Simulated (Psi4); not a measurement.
# A workflow on C2H5Cl (chloroethane)

Aim: a structure relaxation (singlet C2H5Cl, B97-3c/def2-mTZVP), then a single-point energy (doublet C2H5Cl+, UB97-3c/def2-mTZVP), then a geometry optimisation (doublet C2H5Cl+, UB97-3c/def2-mTZVP), then the energy (singlet C2H5Cl, B97-3c/def2-mTZVP) of C2H5Cl. 

The results are computed with Psi4 1.11.

**Measured values to compare with.**

From NIST CCCBDB, for the gas: dipole moment 2.05 D.

The runs below are set against these values where they give the same quantity.

**1. The structure to begin with**

C2H5Cl has 8 atoms, charge 0, and is taken as a singlet. SMILES: `CCCl`. All atoms were displaced at random from a relaxed shape. The run starts from this shape.

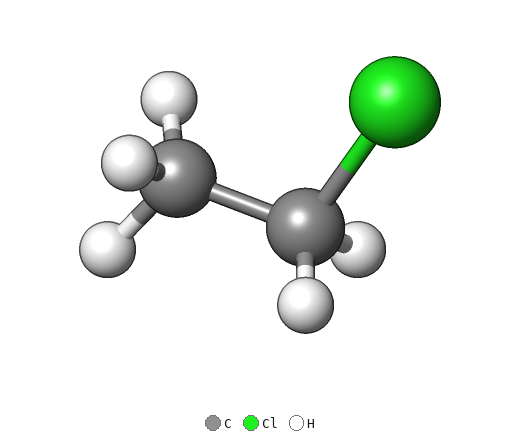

The structure, seen from a chosen angle (carbon grey, chlorine green, hydrogen white).

**2. A geometry optimisation at B97-3c/def2-mTZVP (density fitting) (run 1)**

The input, c2h5cl.sdf:

```

     RDKit          3D

  8  7  0  0  0  0  0  0  0  0999 V2000
   -0.4040    0.5705   -0.2451 C   0  0  0  0  0  0  0  0  0  0  0  0
    0.2467   -0.6312    0.2941 C   0  0  0  0  0  0  0  0  0  0  0  0
    1.8558   -0.1264    0.9400 Cl  0  0  0  0  0  0  0  0  0  0  0  0
   -1.4668    0.4034   -0.6730 H   0  0  0  0  0  0  0  0  0  0  0  0
    0.0733    1.0437   -1.0982 H   0  0  0  0  0  0  0  0  0  0  0  0
   -0.6396    1.2177    0.4548 H   0  0  0  0  0  0  0  0  0  0  0  0
    0.4617   -1.3950   -0.5107 H   0  0  0  0  0  0  0  0  0  0  0  0
   -0.2872   -1.0556    1.0798 H   0  0  0  0  0  0  0  0  0  0  0  0
  2  1  1  0
  3  2  1  0
  4  1  1  0
  5  1  1  0
  6  1  1  0
  7  2  1  0
  8  2  1  0
M  END
$$$$
```

The input, run.py:

```python
import psi4
from rdkit import Chem

psi4.set_memory(1600000000)
psi4.set_num_threads(1)
psi4.core.set_output_file('c2h5cl.out', False)

rd = Chem.SDMolSupplier('c2h5cl.sdf', removeHs=False, sanitize=False)[0]
xyz = rd.GetConformer().GetPositions()
atoms = '\n'.join(f'{a.GetSymbol()} {x:.4f} {y:.4f} {z:.4f}' for a, (x, y, z) in zip(rd.GetAtoms(), xyz))
molecule = psi4.geometry('0 1\n' + atoms + '\nsymmetry c1')

psi4.set_options({
    'reference': 'rks',
})

energy_value, wavefunction = psi4.optimize('b97-3c', return_wfn=True)
print(f'b97-3c energy: {energy_value:.10f} Eh')
print(molecule.to_string(dtype='xyz', units='Angstrom'))
for k, v in sorted(psi4.core.scalar_variables().items()):
    print(f'{k:45s} {v:18.10f}')
```

Run with:

```console
python run.py
```

c2h5cl.out:

```text
gradient() will perform analytic gradient computation.

   => Loading Basis Set <=

    Name: DEF2-MTZVP
    Role: ORBITAL
    Keyword: BASIS

   => B973C: Empirical Dispersion <=

        s6 =       1.000000
        s8 =       1.500000
        a1 =       0.370000
        a2 =       4.100000
        s9 =       1.000000

         ---------------------------------------------------------
                                   SCF
                              RKS Reference
                        1 Threads,   1525 MiB Core
         ---------------------------------------------------------

  ==> Geometry <==

    Molecular point group: c1
    Full point group: C1

    Geometry (in Angstrom), charge = 0, multiplicity = 1:

       Center              X                  Y                   Z               Mass
    ------------   -----------------  -----------------  -----------------  -----------------
         C           -1.359106773599     0.647562063563    -0.756060898572    12.000000000000
         C           -0.708406773599    -0.554137936437    -0.216860898572    12.000000000000
         CL           0.900693226401    -0.049337936437     0.429039101428    34.968852682000
[... 4 lines of this table left out ...]
         H           -1.242306773599    -0.978537936437     0.568839101428     1.007825032230

  Running in c1 symmetry.

  Rotational constants: A =      1.04342  B =      0.19042  C =      0.17117 [cm^-1]
  Rotational constants: A =  31280.91782  B =   5708.65963  C =   5131.45270 [MHz]
  Nuclear repulsion =  104.067332596711012

  Charge       = 0
  Multiplicity = 1
  Electrons    = 34
  Nalpha       = 17
  Nbeta        = 17

  ==> Algorithm <==

  SCF Algorithm Type is DF.
  DIIS enabled.
  MOM disabled.
  Fractional occupation disabled.
  Guess Type is SAD.
  Energy threshold   = 1.00e-08
  Density threshold  = 1.00e-08
  Integral threshold = 1.00e-12

  ==> Primary Basis <==

  Basis Set: DEF2-MTZVP
    Blend: DEF2-MTZVP
    Number of shells: 43
    Number of basis functions: 75
    Number of Cartesian functions: 78
    Spherical Harmonics?: true
    Max angular momentum: 2

  ==> DFT Potential <==

   => LibXC <=

    Version 7.1.2

   => Composite Functional: B973C <=

    Deriv               =              1
    GGA                 =           TRUE
    Meta                =          FALSE

    Exchange Hybrid     =          FALSE
    MP2 Hybrid          =          FALSE

   => Exchange-Correlation Functionals <=

   => LibXC Density Thresholds  <==

    XC_GGA_XC_B97_3C:  1.00E-14

   => Molecular Quadrature <=

    Radial Scheme          =       TREUTLER
    Pruning Scheme         =           NONE
    Nuclear Scheme         =       TREUTLER

    Blocking Scheme        =         OCTREE
    BS radius alpha        =              1
    Pruning alpha          =              1
    Radial Points          =             75
    Spherical Points       =            302
    Total Points           =         171946
    Total Blocks           =           1339
    Max Points             =            256
    Max Functions          =             73
    Weights Tolerance      =       1.00E-15

   => Loading Basis Set <=

    Name: (DEF2-MTZVP AUX)
    Role: JKFIT
    Keyword: DF_BASIS_SCF

  ==> Integral Setup <==

  DFHelper Memory: AOs need 0.017 GiB; user supplied 0.799 GiB.
  SCF_SUBTYPE=INCORE selected. In-core MEM_DF algorithm will be used.
  Using in-core AOs.

  ==> MemDFJK: Density-Fitted J/K Matrices <==

    J tasked:                   Yes
    K tasked:                    No
    wK tasked:                   No
    Memory [MiB]:               818
    Algorithm:                 Core
    Schwarz Cutoff:           1E-12
    Mask sparsity (%):       0.9600
    Fitting Condition:        1E-10

   => Auxiliary Basis Set <=

  Basis Set: (DEF2-MTZVP AUX)
    Blend: DEF2-UNIVERSAL-JKFIT
    Number of shells: 118
    Number of basis functions: 368
    Number of Cartesian functions: 433
    Spherical Harmonics?: true
    Max angular momentum: 4

  Cached 100.0% of DFT collocation blocks in 0.318 [GiB].

  Minimum eigenvalue in the overlap matrix is 6.7006605938E-04.
  Reciprocal condition number of the overlap matrix is 8.6087996301E-05.
    Using symmetric orthogonalization.

  ==> Pre-Iterations <==

  SCF Guess: Superposition of Atomic Densities via on-the-fly atomic UHF (no occupation information).

   -------------------------
    Irrep   Nso     Nmo
   -------------------------
     A         75      75
   -------------------------
    Total      75      75
   -------------------------

  ==> Iterations <==

                           Total Energy        Delta E     RMS |[F,P]|

[... 2 lines left out ...]
   @DF-RKS iter   2:  -538.11808935707506    7.22763e-01   1.86900e-02 DIIS/ADIIS
[... 3 lines left out ...]
   @DF-RKS iter   6:  -539.31346847060331   -2.12588e-04   4.57833e-05 DIIS
[... 3 lines left out ...]
   @DF-RKS iter  10:  -539.31347513086530   -1.24044e-09   7.89406e-08 DIIS
[... 30 lines left out ...]
    Final Occupation by Irrep:
[... 11 lines left out ...]
    Two-Electron Energy =                 345.3215229558492751
[... 3 lines left out ...]
    Total Energy =                       -539.3134751308866726
[... 90 lines left out ...]
    Weights Tolerance      =       1.00E-15
[... 56 lines left out ...]
	  Convergence Criteria     1.00e-06 *    3.00e-04 *             o    1.20e-03 *             o~
[... 134 lines left out ...]
   @DF-RKS iter   1:  -539.32987658773425   -1.84974e-02   5.21871e-04 DIIS/ADIIS
[... 3 lines left out ...]
   @DF-RKS iter   5:  -539.33082318901847   -6.82632e-07   6.00913e-06 DIIS
[... 3 lines left out ...]
   @DF-RKS iter   9:  -539.33082329025819   -2.02363e-11   1.16822e-08 DIIS
[... 14 lines left out ...]
  @DF-RKS Final Energy:  -539.33082329025649
[... 6 lines left out ...]
    DFT Exchange-Correlation Energy =     -40.8487024254522098
[... 17 lines left out ...]
 Dipole X            :          6.2887310           -7.1033538           -0.8146228
[... 92 lines left out ...]
	                                 ==> Convergence Check <==
[... 78 lines left out ...]
    Weights Tolerance      =       1.00E-15
[... 23 lines left out ...]
   @DF-RKS iter   2:  -539.33202375970950   -1.89228e-07   1.74502e-04 DIIS/ADIIS
[... 3 lines left out ...]
   @DF-RKS iter   6:  -539.33211664993405   -3.51270e-09   4.52142e-07 DIIS
[... 3 lines left out ...]
  Energy and wave function converged.
[... 17 lines left out ...]
    One-Electron Energy =                -944.4326668074650115
[... 3 lines left out ...]
    VV10 Nonlocal Energy =                  0.0000000000000000
[... 17 lines left out ...]
 Dipole Z            :          3.0613745           -3.4135431           -0.3521686
[... 97 lines left out ...]
	   Step    Total Energy     Delta E     Max Force     RMS Force      Max Disp      RMS Disp
[... 93 lines left out ...]
   @DF-RKS iter   0:  -539.33080606465626   -5.39331e+02   1.08878e-04
[... 3 lines left out ...]
   @DF-RKS iter   4:  -539.33214901228928   -5.11377e-08   9.65778e-07 DIIS
[... 3 lines left out ...]
  Energy and wave function converged.
[... 17 lines left out ...]
    One-Electron Energy =                -944.3850692851988242
[... 3 lines left out ...]
    VV10 Nonlocal Energy =                  0.0000000000000000
[... 17 lines left out ...]
 Dipole Z            :          3.0568016           -3.4060729           -0.3492714
[... 97 lines left out ...]
	   Step    Total Energy     Delta E     Max Force     RMS Force      Max Disp      RMS Disp
[... 93 lines left out ...]
   @DF-RKS iter   0:  -539.33232000063015   -5.39332e+02   3.64061e-05
[... 3 lines left out ...]
   @DF-RKS iter   4:  -539.33215118797534   -1.50199e-08   6.72243e-07 DIIS
[... 3 lines left out ...]
  Energy and wave function converged.
[... 17 lines left out ...]
    One-Electron Energy =                -944.4014713956313471
[... 3 lines left out ...]
    VV10 Nonlocal Energy =                  0.0000000000000000
[... 17 lines left out ...]
 Dipole Z            :          3.0552584           -3.4034730           -0.3482146
[... 97 lines left out ...]
	   Step    Total Energy     Delta E     Max Force     RMS Force      Max Disp      RMS Disp
[... 93 lines left out ...]
   @DF-RKS iter   0:  -539.33236777688535   -5.39332e+02   2.40113e-05
[... 3 lines left out ...]
   @DF-RKS iter   4:  -539.33215167522144   -6.42342e-09   4.87571e-07 DIIS
[... 3 lines left out ...]
  Energy and wave function converged.
[... 18 lines left out ...]
    Virtual:

      18A     -0.006669    19A      0.033026    20A      0.068117
      21A      0.077472    22A      0.091563    23A      0.109555
      24A      0.140754    25A      0.178891    26A      0.199927
[... 15 lines of this table left out ...]
      72A      3.046092    73A     21.418990    74A     21.696896
      75A     24.563312

    Final Occupation by Irrep:
              A
    DOCC [    17 ]
    NA   [    17 ]
    NB   [    17 ]

  @DF-RKS Final Energy:  -539.33215167593448

   => Energetics <=

    Nuclear Repulsion Energy =            102.3386389368886569
    One-Electron Energy =                -944.4289840274461767
    Two-Electron Energy =                 343.6313764955697820
    DFT Exchange-Correlation Energy =     -40.8456150934188145
    Empirical Dispersion Energy =          -0.0275679875278811
    VV10 Nonlocal Energy =                  0.0000000000000000
    Total Energy =                       -539.3321516759344831

Computation Completed

Properties will be evaluated at   0.000000,   0.000000,   0.000000 [a0]

Properties computed using the SCF density matrix

 Multipole Moments:

 ------------------------------------------------------------------------------------
     Multipole            Electronic (a.u.)      Nuclear  (a.u.)        Total (a.u.)
 ------------------------------------------------------------------------------------

 L = 1.  Multiply by 2.5417464519 to convert [e a0] to [Debye]
 Dipole X            :          6.2469948           -7.0491192           -0.8021244
 Dipole Y            :         -0.8629990            0.7215977           -0.1414014
 Dipole Z            :          3.0539379           -3.4013205           -0.3473826
 Magnitude           :                                                    0.8854787

 ------------------------------------------------------------------------------------

	total time  =          2 seconds =       0.03 minutes

         ------------------------------------------------------------
                                   SCF GRAD
         ------------------------------------------------------------

  ==> Geometry <==

    Molecular point group: c1
    Full point group: C1

    Geometry (in Angstrom), charge = 0, multiplicity = 1:

       Center              X                  Y                   Z               Mass
    ------------   -----------------  -----------------  -----------------  -----------------
         C           -1.425021531306     0.682313157065    -0.782717346431    12.000000000000
         C           -0.709301691234    -0.522275651198    -0.236715920809    12.000000000000
         CL           0.923150620482    -0.074992445465     0.441960024275    34.968852682000
[... 4 lines of this table left out ...]
         H           -1.252008511826    -0.986998101796     0.579755978355     1.007825032230

  Nuclear repulsion =  102.338638936888657

   => Molecular Quadrature <=

    Radial Scheme          =       TREUTLER
    Pruning Scheme         =           NONE
    Nuclear Scheme         =       TREUTLER

    Blocking Scheme        =         OCTREE
    BS radius alpha        =              1
    Pruning alpha          =              1
    Radial Points          =             75
    Spherical Points       =            302
    Total Points           =         172041
    Total Blocks           =           1347
    Max Points             =            256
    Max Functions          =             73
    Weights Tolerance      =       1.00E-15

  -Total Gradient:
     Atom            X                  Y                   Z
    ------   -----------------  -----------------  -----------------
       1        0.000013284744     0.000015162022     0.000000398566
       2       -0.000073830916    -0.000062686568     0.000003144409
       3        0.000043531831     0.000011837684     0.000018994584
[... 4 lines of this table left out ...]
       8        0.000005723891     0.000005326608    -0.000022911035

	total time  =          0 seconds =       0.00 minutes

    			-----------------------------------------

    			 OPTKING 3.0: for geometry optimizations

    			        with contributions from

    			-----------------------------------------

	                            ===> Fragment 1 <==

	 Z (Atomic Numbers)          Masses                          Geom
	       6.000000            12.000000         -2.69290042  1.28938500 -1.47912142
	       6.000000            12.000000         -1.34038594 -0.98695794 -0.44732826
	      17.000000            34.968853          1.74450185 -0.14171518  0.83518340
[... 4 lines of this table left out ...]
	       1.000000             1.007825         -2.36595319 -1.86515610  1.09558002

	 - Coordinate -           - BOHR/RAD -       - ANG/DEG -
	 R(1,2)           =         2.841765           1.503797
	 R(1,4)           =         2.061585           1.090944
	 R(1,5)           =         2.053969           1.086914
[... 24 lines of this table left out ...]
	 D(6,1,2,8)       =         1.012121          57.990251

	        --- Internal Coordinate Step in ANG or DEG, aJ/ANG or AJ/DEG ---
	-------------------------------------------------------------------------------
	           Coordinate      Previous         Force          Change          New
	           ----------      --------        ------          ------        ------
	               R(1,2)       1.50380       -0.00013        0.00001       1.50381
	               R(1,4)       1.09094       -0.00007       -0.00002       1.09092
	               R(1,5)       1.08691       -0.00001       -0.00000       1.08691
[... 24 lines of this table left out ...]
	           D(6,1,2,8)      57.99025       -0.00000       -0.01820      57.97205
	-------------------------------------------------------------------------------

	                                 ==> Convergence Check <==

	Measures of convergence in internal coordinates in au.

	Criteria marked as inactive (o), active & met (*), and active & unmet ( ).

	----------------------------------------------------------------------------------------------
	   Step    Total Energy     Delta E     Max Force     RMS Force      Max Disp      RMS Disp
	----------------------------------------------------------------------------------------------
	  Convergence Criteria     1.00e-06 *    3.00e-04 *             o    1.20e-03 *             o
	----------------------------------------------------------------------------------------------
	     6    -539.33215168   -4.87e-07 *    5.47e-05 *    1.34e-05 o    5.71e-04 *    2.56e-04 o  ~
	----------------------------------------------------------------------------------------------

Next Geometry in Ang
	Fragment 1 (Ang)

	    C  -1.4250198126   0.6823197965  -0.7827260751
	    C  -0.7092128615  -0.5222136716  -0.2366829762
	   Cl   0.9231825633  -0.0751257739   0.4417428072
[... 4 lines of this table left out ...]
	    H  -1.2519638583  -0.9868231203   0.5798688981

    Final optimized geometry and variables:
    Molecular point group: c1
    Full point group: C1

    Geometry (in Angstrom), charge = 0, multiplicity = 1:

    C           -1.425021531306     0.682313157065    -0.782717346431
    C           -0.709301691234    -0.522275651198    -0.236715920809
    CL           0.923150620482    -0.074992445465     0.441960024275
[... 4 lines of this table left out ...]
    H           -1.252008511826    -0.986998101796     0.579755978355

[set-up sections that repeat, and orbital energies of the middle runs, are left out above]
```

Wall time 20 s (1 thread of AMD EPYC 9R45 (Zen 5), shared host); peak memory 0.63 GiB.

The path in brief:

```tsv
step	energy from the first frame kept (eV)	largest force (eV/Å)
0	0.0000	5.3187
1	-0.4721	1.4465
2	-0.5073	0.1356
3	-0.5081	0.0590
4	-0.5082	0.0243
5	-0.5082	0.0050
```

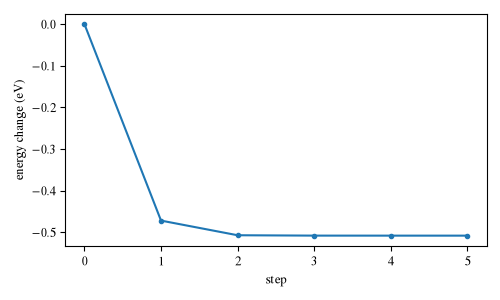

Energy along the run.

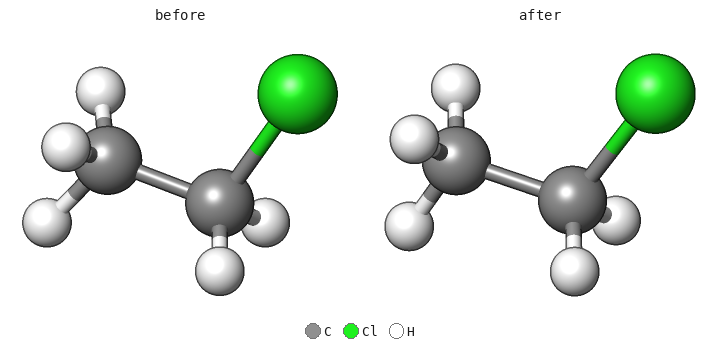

Before and after, at one scale.

After the run. Bond lengths: C1–C2 1.504 Å, C2–Cl3 1.824 Å, C1–H4 1.091 Å, C1–H5 1.087 Å, C1–H6 1.087 Å, C2–H7 1.085 Å, C2–H8 1.085 Å. Some angles: C1–C2–Cl3 111.4°, C1–C2–H7 112.2°, C1–C2–H8 112.2°, Cl3–C2–H7 105.8°, Cl3–C2–H8 105.8°, C2–C1–H4 109.4°, C2–C1–H5 111.3°, C2–C1–H6 111.3°, H7–C2–H8 109.0°, H4–C1–H5 108.2°.

**3. The doublet cation: the energy at UB97-3c/def2-mTZVP (density fitting) (run 2)**

The input, calc.dat:

```
memory 1.6 GB

molecule molecule1 {
  1 2
  C     -0.469915     0.605251    -0.271756
  C      0.245805    -0.599338     0.274245
  Cl     1.878257    -0.152055     0.952921
  H     -1.440099     0.301417    -0.667465
  H      0.094576     1.068703    -1.076707
  H     -0.637372     1.349579     0.502413
  H      0.437477    -1.344450    -0.490776
  H     -0.296902    -1.064060     1.090717
  units angstrom
  symmetry c1
}

set reference uks

energy("b97-3c")
```

Run with:

```console
psi4 -i calc.dat -o calc.out -n 1
```

calc.out (excerpt; [...] marks lines left out):

```text
[...]
  Running in c1 symmetry.
[...]
  Nuclear repulsion =  102.338643171652407
[...]
  Multiplicity = 2
[...]
  Nalpha       = 17
  Nbeta        = 16
[...]
    Number of basis functions: 75
[...]
   @DF-UKS iter   1:  -538.45067743577647    4.40312e-01   1.28363e-02 ADIIS/DIIS
[...]
   @DF-UKS iter  11:  -538.93980810176799   -4.79190e-09   6.45724e-07 DIIS
[...]
   @S^2 Observed:                7.523289171E-01
[...]
    Orbital Energies [Eh]
    ---------------------
    Alpha Occupied:
       1A   -100.964532     2A    -10.220022     3A    -10.115110
       4A     -9.543984     5A     -7.380686     6A     -7.376265
       7A     -7.364133     8A     -1.085192     9A     -0.937076
      10A     -0.813568    11A     -0.693884    12A     -0.671529
      13A     -0.618516    14A     -0.592626    15A     -0.566162
      16A     -0.555224    17A     -0.542653
    Alpha Virtual:
      18A     -0.275180    19A     -0.161404    20A     -0.125023
      21A     -0.114170    22A     -0.086193    23A     -0.076699
      24A     -0.069612    25A     -0.015997    26A     -0.004879
[...]
  @DF-UKS Final Energy:  -538.93980810176799
   => Energetics <=
    Nuclear Repulsion Energy =            102.3386431716524072
    One-Electron Energy =                -934.8787270062613288
    Two-Electron Energy =                 334.1324950885601766
    DFT Exchange-Correlation Energy =     -40.5046513749846540
    Empirical Dispersion Energy =          -0.0275679807346095
    VV10 Nonlocal Energy =                  0.0000000000000000
    Total Energy =                       -538.9398081017679942
  UHF NO Occupations:
  HONO-2 :   15  A 1.9996677
  HONO-1 :   16  A 1.9995423
[...]
 Multipole Moments:
 ------------------------------------------------------------------------------------
     Multipole            Electronic (a.u.)      Nuclear  (a.u.)        Total (a.u.)
 ------------------------------------------------------------------------------------
 L = 1.  Multiply by 2.5417464519 to convert [e a0] to [Debye]
 Dipole X            :          6.2969946           -7.0491173           -0.7521227
 Dipole Y            :         -1.0148855            0.7215992           -0.2932863
 Dipole Z            :          3.1039203           -3.4013214           -0.2974011
 Magnitude           :                                                    0.8603214
[...]
```

It took 6.9 s on 1 thread of AMD EPYC 9R45 (Zen 5), shared host; peak memory 0.56 GiB.

(Part 1 of 2 ends here.)
